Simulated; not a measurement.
# KNaCl2: what the electrons do

Space group R-3m. The cell comes from a database of computed structures, not from a measurement.

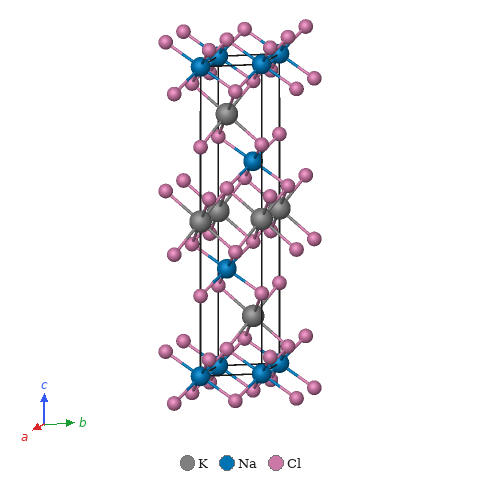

The conventional cell.

The calculation's input:

```
crystal:
  lattice:
    - [-2.0863204489, 3.6136130184, 0.0]
    - [-4.1726408978, 0.0, 0.0]
    - [-2.0863204489, 1.2045376728, 6.9494889109]
  atoms:
    - { symbol: K, position: [0.5, 0.5, 0.5] }
    - { symbol: Na, position: [0.0, 0.0, 0.0] }
    - { symbol: Cl, position: [0.2595342, 0.2595342, 0.2213974] }
    - { symbol: Cl, position: [0.7404658, 0.7404658, 0.7786026] }
basis:
  ecutwfc: 420
  fft_grid_basis: typed
kpoints:
  mp_grid: { grid: [9, 9, 8] }
hamiltonian:
  xc: pbe
  pseudopotentials: { kind: paw }
scf:
  occupations: { method: gaussian, width: 0.05 }
output:
  forces: true
  stress: true
  eigenvalues: true
  bader: true
  write_density: true
  volumetric_format: npy
  elf: true
```

Run with:

```sh
dft run input.yaml --threads 1 --pin off --max-ram 2560MiB --backend cpu --events-out ev --progress --plain --runs-dir out
```

The picture shows the conventional cell (a = 4.17 Å, b = 4.17 Å, c = 20.85 Å, α = 90.00°, β = 90.00°, γ = 120.00°).

The calculation used DFT PBE, scalar-relativistic, plane waves, PAW.

Core electrons are frozen (PAW), so the maps are meaningful between the atoms, not at the nuclei.

### 1. Bonding charge

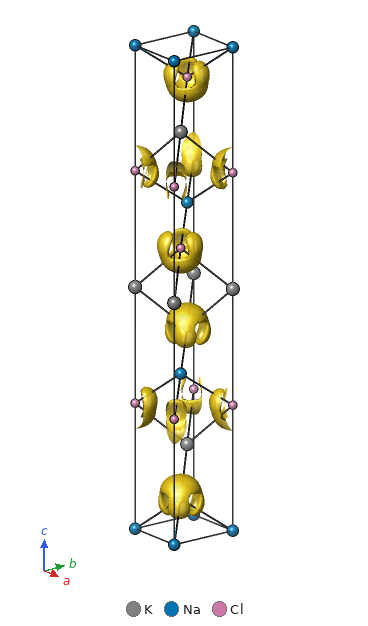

Bonding charge density, ρ(crystal) − Σ ρ(neutral atoms): yellow surfaces at +0.04, none at −0.04 e/Å³, in the conventional cell seen slightly off an axis (the regions close to the nuclei are left out). Cores are masked to 1.0 Å (K), 1.0 Å (Na) and 0.7 Å (Cl).

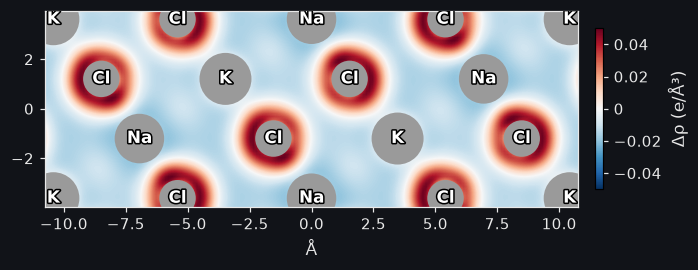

Also shown: a map on the (110) plane of the conventional cell, with grey discs over the atomic cores.

**Where does charge go when the atoms form this crystal?**

Cl–Na (2.86 Å): Δρ is +0.012 e/Å³ at the midpoint, so little or no bond charge builds up halfway.
- Cl–K (3.09 Å): Δρ is +0.008 e/Å³ at the midpoint, so little or no bond charge builds up halfway.
- Over the whole cell, outside the masked cores, the largest gain, 0.05 e/Å³, lies 0.9 Å from a chlorine nucleus, and the largest loss lies at the edge of the masked core of Na.
- The rearranged charge, half the integral of |Δρ|, is about 0.17 e an atom.
- Bader charges: K +0.83, Na +0.87 and Cl −0.85 e.

### 2. Taking out a sublattice

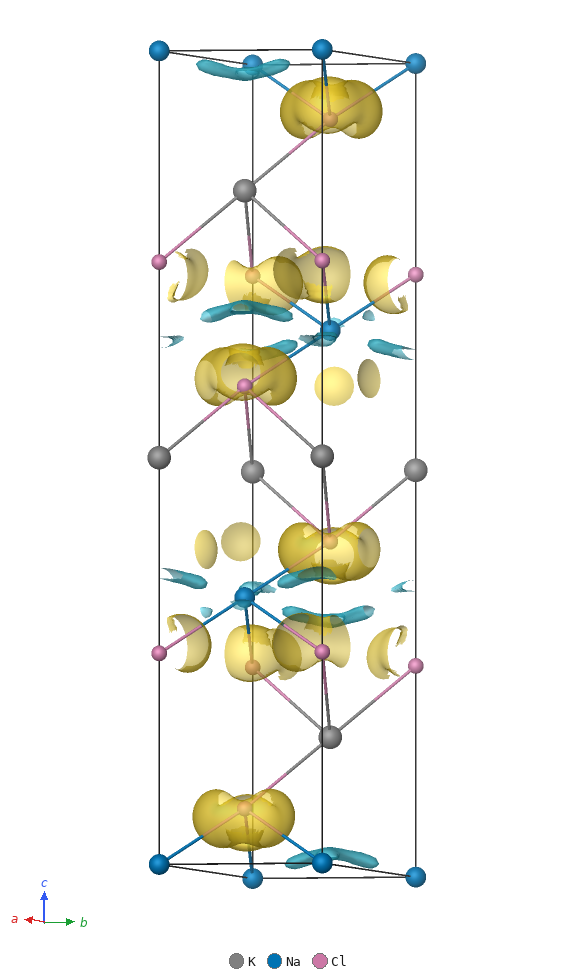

Density of the crystal less the densities of its Na sublattice and of the rest (K and Cl), each computed alone with the atoms in place (the rest with spin, the Na sublattice without): yellow surfaces at +0.015 and cyan ones at −0.015 e/Å³, in the conventional cell seen at an oblique angle (the regions close to the nuclei are left out). Cores are masked to 1.0 Å (K), 1.0 Å (Na) and 0.7 Å (Cl).

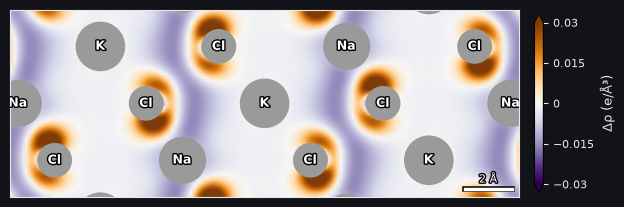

Also shown: a map on the (110) plane of the conventional cell, with grey discs over the atomic cores.

**What does the difference density show?**

Over the whole cell, outside the masked cores, the largest gain, 0.05 e/Å³, lies 0.9 Å from a chlorine nucleus, and the largest loss, 0.016 e/Å³, lies 1.6 Å from a sodium nucleus and 2.1 Å from a chlorine one.
About 0.3 e is rearranged for each Na atom.
By Bader's partition Na carries +0.87 e, so it gives electrons to the rest.

**What is E(crystal) − E(Na sublattice) − E(rest) for each Na atom?**

E(crystal) − E(Na sublattice) − E(rest) is −5.4 eV for each Na atom (negative: bound). The references are the frozen sublattices, not the elements, so this isn't a formation energy. A moment in a sublattice run without spin would make it less negative.

### 3. Change of volume

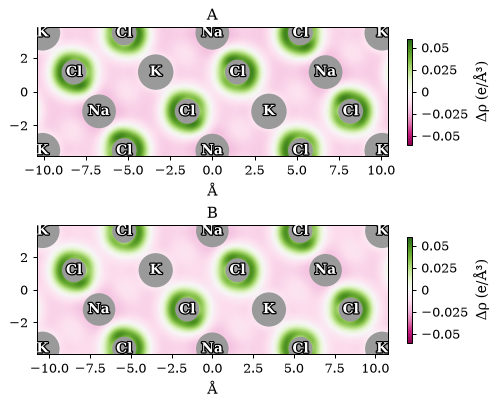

KNaCl2: deformation density on the (110) plane of the conventional cell at two volumes, with the same fractional coordinates and one colour scale. Grey discs cover the cores. Panel A has 90 % of the volume of panel B.

**What changes between the database cell and the scaled one?**

From B to A, Cl–Na goes from 2.86 to 2.76 Å, and Δρ at its midpoint from +0.012 to +0.014 e/Å³. From B to A, Cl–K goes from 3.09 to 2.98 Å, and Δρ at its midpoint from +0.008 to +0.009 e/Å³. The pressure is 1.1 GPa in B and 4.3 GPa in A. Bader charges in B: K +0.83, Na +0.87 and Cl −0.85 e; in A: K +0.81, Na +0.86 and Cl −0.84 e. The rearranged charge is 0.17 e an atom in B and 0.17 e in A.

### 4. Holes and electrons

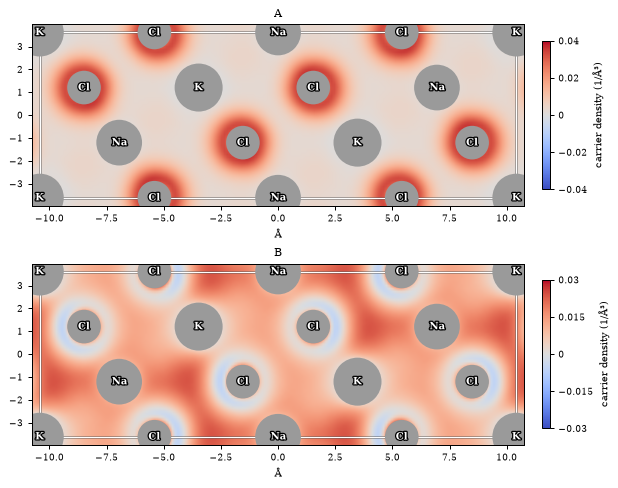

KNaCl2, doped once with holes and once with electrons (0.25 e in the calculation's cell of 4 atoms, uniform background, atoms fixed). Each panel shows the carrier's density (positive where it sits) on the (110) plane of the conventional cell; grey discs cover the cores. Cores are masked to 1.0 Å (K), 1.0 Å (Na) and 0.7 Å (Cl). This is very heavy doping.

**Which panel shows the hole and which the electron?**

A is the hole: outside the cores it is densest at the edge of the masked core of Cl; it divides as Cl about 90 %, K about 10 % and Na little. B is the electron: outside the cores it is densest 2.4 Å from a potassium nucleus and 2.5 Å from a chlorine one; it divides as Cl about 70 %, K about 20 % and Na about 10 %. Shares are sums over atomic cells sized by the Bader volumes, which fill 20 % (K), 10 % (Na) and 70 % (Cl) of the cell, so only an excess over these marks a preference; they are shares of the net change, screening included, and the band-edge orbitals themselves can be more concentrated.

### 5. Putting it together

The two pressures give a mean stiffness −ΔP/Δln V of about 31 GPa over this range, with the atoms held at their fractional positions.

Run times: 6 timed runs behind this took 13 to 76 s of wall time each (median 36 s), on one thread of Arm Neoverse V1. The hosts were shared, and the program was a development build.
